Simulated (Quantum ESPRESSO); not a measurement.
# AlP (F-43m): a volume series of phonon spectra, part 5 of 8

Wanted: mode Grüneisen parameters of AlP and a free-energy fit over volumes.

What experiment has found for this phase:
- heat capacity C_P per formula unit 42 J/mol/K and bulk modulus 86 GPa near room temperature (given in “High-Throughput Prediction of Finite-Temperature Properties using the Quasi-Harmonic Approximation”, 2016, arXiv:1603.06924)

Quantum ESPRESSO 7.5; DFT PBE, scalar-relativistic, plane waves, GBRV ultrasoft pseudopotentials.

So far. Step 4 (Ground state at this cell): On a basis chosen for the relaxed cell the pressure is 0.004 GPa, small enough for phonons. Step 5 (Born charges and dielectric tensor): The Born charges sum to zero within 0.044 e; the rest is removed before use. Acoustic frequencies in this log differ from zero by the error of the sum rule, which ph.x does not impose.

The database entry behind the starting cell differs from later determinations by our own check (0.1 to 0.3 % short, probably kX units), so it need not match the best structure at ambient conditions.

### 6. A displaced supercell

System of this step: AlP. The cell holds 54 atoms: 27 Al and 27 P. Its edges and angles: a = 11.679 Å, b = 11.679 Å, c = 11.679 Å, α = 60.0°, β = 60.0°, γ = 60.0°. It derives from AlP, repeated 3×3×3.

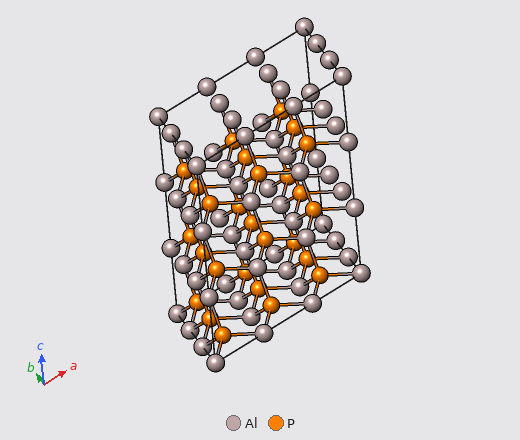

The cell of this step (aluminium light grey, phosphorus orange). Bonds to atoms that aren't drawn are left out. Some periodic images of atoms are drawn too.

disp-00001.in

```
 &control
    calculation='scf',
    prefix='x',
    outdir='./tmp',
    pseudo_dir='./pseudo',
    tprnfor=.true.,
    disk_io='none',
 /
 &system
    ibrav=0,
    nat=54,
    ntyp=2,
    ecutwfc=40.0,
    ecutrho=240.0,
    occupations='fixed',
    nbnd=110,
 /
 &electrons
    conv_thr=1.0d-11,
    mixing_beta=0.7,
    electron_maxstep=100,
 /
ATOMIC_SPECIES
 Al     26.9815  Al.upf
 P      30.9738  P.upf
CELL_PARAMETERS angstrom
     0.000000000    8.258126337    8.258126337
     8.258126337    0.000000000    8.258126337
     8.258126337    8.258126337    0.000000000
ATOMIC_POSITIONS crystal
 Al     0.001712511   0.000000000   0.000000000
 Al     0.333333333   0.000000000   0.000000000
 Al     0.666666667   0.000000000   0.000000000
 Al     0.000000000   0.333333333   0.000000000
 Al     0.333333333   0.333333333   0.000000000
 Al     0.666666667   0.333333333   0.000000000
 Al     0.000000000   0.666666667   0.000000000
 Al     0.333333333   0.666666667   0.000000000
 Al     0.666666667   0.666666667   0.000000000
 Al     0.000000000   0.000000000   0.333333333
 Al     0.333333333   0.000000000   0.333333333
 Al     0.666666667   0.000000000   0.333333333
 Al     0.000000000   0.333333333   0.333333333
 Al     0.333333333   0.333333333   0.333333333
 Al     0.666666667   0.333333333   0.333333333
 Al     0.000000000   0.666666667   0.333333333
 Al     0.333333333   0.666666667   0.333333333
 Al     0.666666667   0.666666667   0.333333333
 Al     0.000000000   0.000000000   0.666666667
 Al     0.333333333   0.000000000   0.666666667
 Al     0.666666667   0.000000000   0.666666667
 Al     0.000000000   0.333333333   0.666666667
 Al     0.333333333   0.333333333   0.666666667
 Al     0.666666667   0.333333333   0.666666667
 Al     0.000000000   0.666666667   0.666666667
 Al     0.333333333   0.666666667   0.666666667
 Al     0.666666667   0.666666667   0.666666667
 P      0.083333333   0.083333333   0.083333333
 P      0.416666667   0.083333333   0.083333333
 P      0.750000000   0.083333333   0.083333333
 P      0.083333333   0.416666667   0.083333333
 P      0.416666667   0.416666667   0.083333333
 P      0.750000000   0.416666667   0.083333333
 P      0.083333333   0.750000000   0.083333333
 P      0.416666667   0.750000000   0.083333333
 P      0.750000000   0.750000000   0.083333333
 P      0.083333333   0.083333333   0.416666667
 P      0.416666667   0.083333333   0.416666667
 P      0.750000000   0.083333333   0.416666667
 P      0.083333333   0.416666667   0.416666667
 P      0.416666667   0.416666667   0.416666667
 P      0.750000000   0.416666667   0.416666667
 P      0.083333333   0.750000000   0.416666667
 P      0.416666667   0.750000000   0.416666667
 P      0.750000000   0.750000000   0.416666667
 P      0.083333333   0.083333333   0.750000000
 P      0.416666667   0.083333333   0.750000000
 P      0.750000000   0.083333333   0.750000000
 P      0.083333333   0.416666667   0.750000000
 P      0.416666667   0.416666667   0.750000000
 P      0.750000000   0.416666667   0.750000000
 P      0.083333333   0.750000000   0.750000000
 P      0.416666667   0.750000000   0.750000000
 P      0.750000000   0.750000000   0.750000000
K_POINTS automatic
 2 2 2 0 0 0
```

The run is started by

```sh
$ OMP_NUM_THREADS=1 mpirun -n 4 pw.x -nk 4 -in disp-00001.in > disp-00001.out
```

Log:

```text
[banner, memory and clock lines left out]
Program PWSCF v.7.5

     Message from routine setup:
     using ibrav=0 with symmetry is DISCOURAGED, use correct ibrav instead

     G-vector sticks info

     bravais-lattice index     =            0
     lattice parameter (alat)  =      22.0696  a.u.
     unit-cell volume          =    7601.0076 (a.u.)^3
     number of atoms/cell      =           54
     number of atomic types    =            2
     number of electrons       =       216.00
     number of Kohn-Sham states=          110
     kinetic-energy cutoff     =      40.0000  Ry
     charge density cutoff     =     240.0000  Ry
     scf convergence threshold =      1.0E-11
     mixing beta               =       0.7000
     number of iterations used =            8  plain     mixing
     Exchange-correlation=  SLA  PW   PBX  PBC
                           (   1   4   3   4   0   0   0)

     celldm(1)=  22.069647  celldm(2)=   0.000000  celldm(3)=   0.000000
     celldm(4)=   0.000000  celldm(5)=   0.000000  celldm(6)=   0.000000

     crystal axes: (cart. coord. in units of alat)
               a(1) = (   0.000000   0.707107   0.707107 )
               a(2) = (   0.707107   0.000000   0.707107 )
               a(3) = (   0.707107   0.707107   0.000000 )

     reciprocal axes: (cart. coord. in units 2 pi/alat)
               b(1) = ( -0.707107  0.707107  0.707107 )
               b(2) = (  0.707107 -0.707107  0.707107 )
               b(3) = (  0.707107  0.707107 -0.707107 )

     PseudoPot. # 1 for Al read from file:
     ./pseudo/Al.upf
     Pseudo is Ultrasoft + core correction, Zval =  3.0
     Using radial grid of  893 points,  3 beta functions with:
                l(1) =   0
                l(2) =   1
                l(3) =   2
     Q(r) pseudized with  8 coefficients,  rinner =    0.900   0.900   0.900
                                                       0.900   0.900

     PseudoPot. # 2 for P  read from file:
     ./pseudo/P.upf
     Pseudo is Ultrasoft + core correction, Zval =  5.0
     Using radial grid of  903 points,  6 beta functions with:
                l(1) =   0
                l(2) =   0
                l(3) =   1
                l(4) =   1
                l(5) =   2
                l(6) =   2
     Q(r) pseudized with  8 coefficients,  rinner =    1.300   1.300   1.300
                                                       1.300   1.300

     atomic species   valence    mass     pseudopotential
     Al                3.00    26.98150     Al( 1.00)
     P                 5.00    30.97380     P ( 1.00)

      2 Sym. Ops. (no inversion) found

   Cartesian axes

     site n.     atom                  positions (alat units)
         1        Al     tau(   1) = (   0.0000000   0.0012109   0.0012109  )
         2        Al     tau(   2) = (   0.0000000   0.2357023   0.2357023  )
         3        Al     tau(   3) = (   0.0000000   0.4714045   0.4714045  )
         4        Al     tau(   4) = (   0.2357023   0.0000000   0.2357023  )
         5        Al     tau(   5) = (   0.2357023   0.2357023   0.4714045  )
         6        Al     tau(   6) = (   0.2357023   0.4714045   0.7071068  )
         7        Al     tau(   7) = (   0.4714045   0.0000000   0.4714045  )
         8        Al     tau(   8) = (   0.4714045   0.2357023   0.7071068  )
         9        Al     tau(   9) = (   0.4714045   0.4714045   0.9428090  )
        10        Al     tau(  10) = (   0.2357023   0.2357023   0.0000000  )
        11        Al     tau(  11) = (   0.2357023   0.4714045   0.2357023  )
        12        Al     tau(  12) = (   0.2357023   0.7071068   0.4714045  )
        13        Al     tau(  13) = (   0.4714045   0.2357023   0.2357023  )
        14        Al     tau(  14) = (   0.4714045   0.4714045   0.4714045  )
        15        Al     tau(  15) = (   0.4714045   0.7071068   0.7071068  )
        16        Al     tau(  16) = (   0.7071068   0.2357023   0.4714045  )
[...]
20        Al     tau(  20) = (   0.4714045   0.7071068   0.2357023  )
        21        Al     tau(  21) = (   0.4714045   0.9428090   0.4714045  )
        22        Al     tau(  22) = (   0.7071068   0.4714045   0.2357023  )
        23        Al     tau(  23) = (   0.7071068   0.7071068   0.4714045  )
        24        Al     tau(  24) = (   0.7071068   0.9428090   0.7071068  )
        25        Al     tau(  25) = (   0.9428090   0.4714045   0.4714045  )
        26        Al     tau(  26) = (   0.9428090   0.7071068   0.7071068  )
        27        Al     tau(  27) = (   0.9428090   0.9428090   0.9428090  )
        28        P      tau(  28) = (   0.1178511   0.1178511   0.1178511  )
        29        P      tau(  29) = (   0.1178511   0.3535534   0.3535534  )
        30        P      tau(  30) = (   0.1178511   0.5892557   0.5892557  )
        31        P      tau(  31) = (   0.3535534   0.1178511   0.3535534  )
        32        P      tau(  32) = (   0.3535534   0.3535534   0.5892557  )
        33        P      tau(  33) = (   0.3535534   0.5892557   0.8249579  )
        34        P      tau(  34) = (   0.5892557   0.1178511   0.5892557  )
        35        P      tau(  35) = (   0.5892557   0.3535534   0.8249579  )
        36        P      tau(  36) = (   0.5892557   0.5892557   1.0606602  )
        37        P      tau(  37) = (   0.3535534   0.3535534   0.1178511  )
        38        P      tau(  38) = (   0.3535534   0.5892557   0.3535534  )
        39        P      tau(  39) = (   0.3535534   0.8249579   0.5892557  )
        40        P      tau(  40) = (   0.5892557   0.3535534   0.3535534  )
        41        P      tau(  41) = (   0.5892557   0.5892557   0.5892557  )
        42        P      tau(  42) = (   0.5892557   0.8249579   0.8249579  )
        43        P      tau(  43) = (   0.8249579   0.3535534   0.5892557  )
[...]
47        P      tau(  47) = (   0.5892557   0.8249579   0.3535534  )
        48        P      tau(  48) = (   0.5892557   1.0606602   0.5892557  )
        49        P      tau(  49) = (   0.8249579   0.5892557   0.3535534  )
        50        P      tau(  50) = (   0.8249579   0.8249579   0.5892557  )
        51        P      tau(  51) = (   0.8249579   1.0606602   0.8249579  )
        52        P      tau(  52) = (   1.0606602   0.5892557   0.5892557  )
        53        P      tau(  53) = (   1.0606602   0.8249579   0.8249579  )
        54        P      tau(  54) = (   1.0606602   1.0606602   1.0606602  )

     number of k points=     6
                       cart. coord. in units 2pi/alat
        k(    1) = (   0.0000000   0.0000000   0.0000000), wk =   0.2500000
[...]
total energy              =    -602.56541074 Ry
     estimated scf accuracy    <       0.00551855 Ry

     iteration #  5     ecut=    40.00 Ry     beta= 0.70
     Davidson diagonalization with overlap
     ethr =  2.55E-06,  avg # of iterations =  4.0

     total energy              =    -602.56446456 Ry
     estimated scf accuracy    <       0.00199022 Ry

     iteration #  6     ecut=    40.00 Ry     beta= 0.70
     Davidson diagonalization with overlap
     ethr =  9.21E-07,  avg # of iterations =  2.5

     total energy              =    -602.56506956 Ry
     estimated scf accuracy    <       0.00005219 Ry

     iteration #  7     ecut=    40.00 Ry     beta= 0.70
     Davidson diagonalization with overlap
     ethr =  2.42E-08,  avg # of iterations =  7.5

     total energy              =    -602.56525733 Ry
     estimated scf accuracy    <       0.00001345 Ry

     iteration #  8     ecut=    40.00 Ry     beta= 0.70
     Davidson diagonalization with overlap
     ethr =  6.23E-09,  avg # of iterations =  8.8

     total energy              =    -602.56525803 Ry
     estimated scf accuracy    <       0.00000220 Ry

     iteration #  9     ecut=    40.00 Ry     beta= 0.70
     Davidson diagonalization with overlap
     ethr =  1.02E-09,  avg # of iterations =  3.2

     total energy              =    -602.56525874 Ry
     estimated scf accuracy    <       0.00000024 Ry

     iteration # 10     ecut=    40.00 Ry     beta= 0.70
     Davidson diagonalization with overlap
     ethr =  1.11E-10,  avg # of iterations =  5.0

     total energy              =    -602.56525879 Ry
     estimated scf accuracy    <       0.00000007 Ry

     iteration # 11     ecut=    40.00 Ry     beta= 0.70
     Davidson diagonalization with overlap
     ethr =  3.10E-11,  avg # of iterations =  4.7

     total energy              =    -602.56525881 Ry
     estimated scf accuracy    <       0.00000002 Ry

     iteration # 12     ecut=    40.00 Ry     beta= 0.70
     Davidson diagonalization with overlap
     ethr =  1.14E-11,  avg # of iterations =  4.7

     total energy              =    -602.56525881 Ry
     estimated scf accuracy    <          4.5E-09 Ry

     iteration # 13     ecut=    40.00 Ry     beta= 0.70
     Davidson diagonalization with overlap
     ethr =  2.09E-12,  avg # of iterations =  5.7

     total energy              =    -602.56525881 Ry
     estimated scf accuracy    <          4.4E-10 Ry

     iteration # 14     ecut=    40.00 Ry     beta= 0.70
     Davidson diagonalization with overlap
     ethr =  2.05E-13,  avg # of iterations =  4.5

     total energy              =    -602.56525881 Ry
     estimated scf accuracy    <          4.6E-11 Ry

     iteration # 15     ecut=    40.00 Ry     beta= 0.70
     Davidson diagonalization with overlap
     ethr =  1.00E-13,  avg # of iterations =  2.0

     End of self-consistent calculation

          k = 0.0000 0.0000 0.0000 ( 32647 PWs)   bands (ev):

    -6.6049  -5.5532  -5.5455  -5.5442  -5.5442  -5.5442  -5.5441  -5.5428
    -5.5358  -5.1708  -5.1649  -5.1647  -5.1647  -5.1645  -5.1587  -4.5127
    -4.5011  -4.5003  -4.4998  -4.4993  -4.4991  -4.4991  -4.4988  -4.4983
    -4.4979  -4.4970  -4.4851  -0.0735  -0.0704  -0.0693  -0.0672  -0.0669
    -0.0663  -0.0663  -0.0658  -0.0655  -0.0635  -0.0623  -0.0595   0.4967
     0.4991   0.5021   0.5022   0.5022   0.5022   0.5052   0.5075   0.7900
     0.7923   0.7928   0.7928   0.7934   0.7956   1.3330   1.3351   1.3380
     1.3391   1.3395   1.3399   1.3399   1.3404   1.3407   1.3419   1.3450
     1.3468   3.0766   3.0805   3.0805   3.0824   3.0830   3.0831   3.0831
     3.0831   3.0838   3.0855   3.0856   3.0892   3.3298   3.3333   3.3336
     3.3349   3.3357   3.3360   3.3360   3.3364   3.3372   3.3385   3.3389
     3.3425   4.1617   4.1697   4.1704   4.1713   4.1735   4.1737   4.1737
     4.1738   4.1740   4.1741   4.1741   4.1743   4.1765   4.1774   4.1781
     4.1864   4.7815   4.7835   4.7856   7.0135   7.7166

          k =-0.3536-0.3536 0.3536 ( 32514 PWs)   bands (ev):

    -6.3099  -6.3097  -5.5961  -5.5904  -5.5889  -5.5889  -5.5874  -5.5821
    -5.0726  -5.0666  -5.0663  -5.0663  -5.0660  -5.0605  -4.9798  -4.5613
    -4.5545  -4.5535  -4.5535  -4.5524  -4.5474  -4.5022  -4.4985  -4.4983
[...]
4.5400   4.5431   4.5432   4.5467   7.0829   7.0868

          k =-0.7071 0.0000 0.0000 ( 32516 PWs)   bands (ev):

[...]
4.4735   4.4750   4.4751   4.4765   6.4107   7.2487

          k = 0.3536-0.3536-0.3536 ( 32514 PWs)   bands (ev):

[...]
4.5376   4.5413   4.5453   4.5454   7.0810   7.0843

          k =-0.3536-0.3536-0.3536 ( 32514 PWs)   bands (ev):

[...]
4.5410   4.5410   4.5451   4.5490   7.0809   7.0855

          k =-0.0000-0.7071 0.0000 ( 32516 PWs)   bands (ev):

[...]
0.3945   0.3963   0.3973   0.3980   0.3991   0.3999   0.4008   0.4026
     1.7531   1.7554   1.7561   1.7583   1.9394   1.9421   1.9422   1.9449
     2.1589   2.1611   2.1623   2.1640   2.1644   2.1658   2.1661   2.1671
     2.1733   2.1735   2.1748   2.1759   2.7120   2.7135   2.8077   2.8088
     2.8107   2.8114   2.8121   2.8127   2.8146   2.8158   3.0771   3.0780
     3.1877   3.1896   3.1924   3.1934   3.2185   3.2202   3.2221   3.2225
     3.2229   3.2233   3.2255   3.2282   3.5923   3.5969   3.5998   3.5999
     3.6005   3.6006   3.6035   3.6082   4.0477   4.0498   4.0530   4.0553
     4.4710   4.4740   4.4760   4.4792   6.4107   7.2487

     highest occupied, lowest unoccupied level (ev):     4.7856    6.4107

!    total energy              =    -602.56525881 Ry
     estimated scf accuracy    <          5.9E-12 Ry

     The total energy is the sum of the following terms:
     one-electron contribution =      89.39298540 Ry
     hartree contribution      =      51.06641469 Ry
     xc contribution           =    -276.03199002 Ry
     ewald contribution        =    -466.99266889 Ry

     convergence has been achieved in  15 iterations

     Forces acting on atoms (cartesian axes, Ry/au):

     atom    1 type  1   force =    -0.00021607   -0.00578993   -0.00578993
     atom    2 type  1   force =    -0.00017797    0.00039860    0.00039860
     atom    3 type  1   force =     0.00018167    0.00039319    0.00039319
     atom    4 type  1   force =     0.00030188   -0.00048194    0.00027527
     atom    5 type  1   force =     0.00000013    0.00010523    0.00010502
     atom    6 type  1   force =    -0.00030191    0.00027205   -0.00048225
     atom    7 type  1   force =     0.00012153   -0.00030104    0.00009476
     atom    8 type  1   force =    -0.00012291    0.00009318   -0.00030361
     atom    9 type  1   force =    -0.00000009    0.00010451    0.00010555
     atom   10 type  1   force =     0.00030188    0.00027527   -0.00048194
     atom   11 type  1   force =     0.00000013    0.00010502    0.00010523
     atom   12 type  1   force =    -0.00030191   -0.00048225    0.00027205
     atom   13 type  1   force =     0.00010893   -0.00000345   -0.00000345
     atom   14 type  1   force =    -0.00010899   -0.00000421   -0.00000421
     atom   15 type  1   force =     0.00000045    0.00000927    0.00000927
     atom   16 type  1   force =    -0.00000180   -0.00002910   -0.00002737
[...]
atom   47 type  2   force =     0.00005560   -0.00001736   -0.00006799
     atom   48 type  2   force =    -0.00005511   -0.00006707   -0.00001714
     atom   49 type  2   force =    -0.00002562    0.00006408   -0.00003474
     atom   50 type  2   force =    -0.00000006   -0.00002480   -0.00002502
     atom   51 type  2   force =     0.00002566   -0.00003416    0.00006337
     atom   52 type  2   force =    -0.00003284    0.00000813    0.00000813
     atom   53 type  2   force =     0.00003326    0.00000859    0.00000859
     atom   54 type  2   force =     0.00000022   -0.00001065   -0.00001065

     Total force =     0.009986     Total SCF correction =     0.000005
     Message from routine punch:
     Nothing written, as per user request (disk_io='none')
```

Wall time 9.9 min (4 MPI ranks of Arm Neoverse V2, shared host).

Numbers from this step:

```yaml
gap_on_the_k_mesh: 1.625 eV
```

Force (size) by element, in eV/Å:

```csv
element,atoms,mean,spread (r.m.s.),least,largest
Al,27,0.014,0.039,0.000,0.211
P,27,0.010,0.025,0.000,0.101
```

The atoms with the largest values:

| atom | x, y, z (Å) | force (eV/Å) |
| --- | --- | --- |
| Al1 | 0.00, 0.01, 0.01 | -0.006, -0.149, -0.149 |
| P28 | 1.38, 1.38, 1.38 | 0.051, 0.062, 0.062 |
| P30 | 1.38, 6.88, 6.88 | -0.046, 0.058, 0.058 |
| Al4 | 2.75, 0.00, 2.75 | 0.008, -0.012, 0.007 |
| Al10 | 2.75, 2.75, 0.00 | 0.008, 0.007, -0.012 |
| Al6 | 2.75, 5.51, 8.26 | -0.008, 0.007, -0.012 |
| Al12 | 2.75, 8.26, 5.51 | -0.008, -0.012, 0.007 |
| P34 | 6.88, 1.38, 6.88 | 0.000, 0.011, 0.012 |

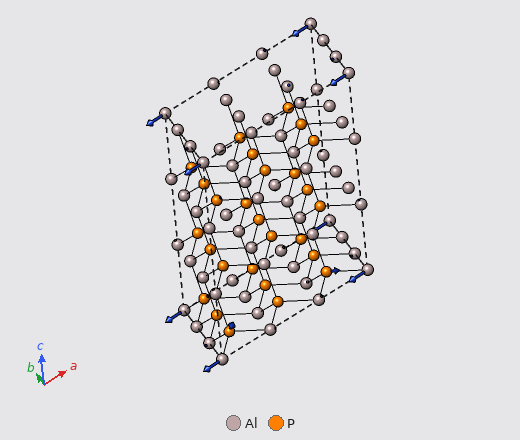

Force as arrows, the longest 0.211 eV/Å. Bonds to atoms that aren't drawn are left out. Some periodic images of atoms are drawn too.

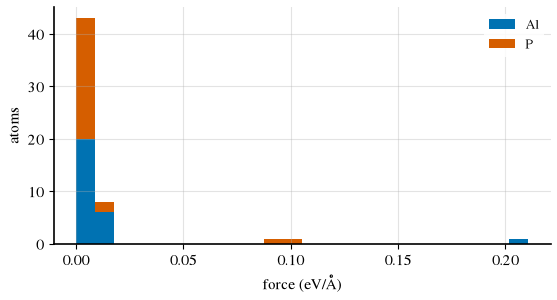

Force as a stacked histogram.

At this level the gap is 1.63 eV on the k-mesh of the self-consistent run, which can miss the band edges.

### 7. A displaced supercell

One atom (for the harmonic constants) or a pair of atoms (for the cubic ones) is moved by a few hundredths of an ångström; the forces on all atoms give a column of force constants. The threshold is tight because the forces are small.

disp-00002.in, as its differences from disp-00001.in of step 6:

```diff
@@ -30,3 +30,3 @@
 ATOMIC_POSITIONS crystal
- Al     0.001712511   0.000000000   0.000000000
+ Al     0.000000000   0.000000000   0.000000000
  Al     0.333333333   0.000000000   0.000000000
@@ -57,3 +57,3 @@
  Al     0.666666667   0.666666667   0.666666667
- P      0.083333333   0.083333333   0.083333333
+ P      0.085045845   0.083333333   0.083333333
  P      0.416666667   0.083333333   0.083333333
```

The run is started by

```sh
$ OMP_NUM_THREADS=1 mpirun -n 4 pw.x -nk 4 -in disp-00002.in > disp-00002.out
```

Log:

```text
[banner, memory and clock lines left out]
Program PWSCF v.7.5

     Message from routine setup:
     using ibrav=0 with symmetry is DISCOURAGED, use correct ibrav instead

     G-vector sticks info

     bravais-lattice index     =            0
     lattice parameter (alat)  =      22.0696  a.u.
     unit-cell volume          =    7601.0076 (a.u.)^3
     number of atoms/cell      =           54
     number of atomic types    =            2
     number of electrons       =       216.00
[...]
atom    1 type  1   force =     0.00178955    0.00225481    0.00225481
     atom    2 type  1   force =    -0.00198214    0.00239566    0.00239566
     atom    3 type  1   force =     0.00000142   -0.00013970   -0.00013970
[...]
atom   53 type  2   force =    -0.00000012   -0.00000213   -0.00000213
     atom   54 type  2   force =    -0.00001033    0.00000163    0.00000163

     Total force =     0.010527     Total SCF correction =     0.000002
     Message from routine punch:
     Nothing written, as per user request (disk_io='none')
[key lines of the parts left out:]
!    total energy              =    -602.56524483 Ry
convergence has been achieved in  16 iterations
```

It took 11 min on 4 MPI ranks; 42 min of CPU time.

(Continued in part 6 of 8.)

[Logs are printed without paths, hosts, clocks, repeated set-up lines and the standing remarks that a program may print on its own settings, such as how far it seeks lower states.]

[Hosts, paths, dates, database ids (printed as entryN), source tags and the programs' standing remarks are cut or masked in the printed files.]

[A step with changed settings may run another functional than the one named; its input shows which.]

[Of the runs on displaced cells, only some may be shown.]
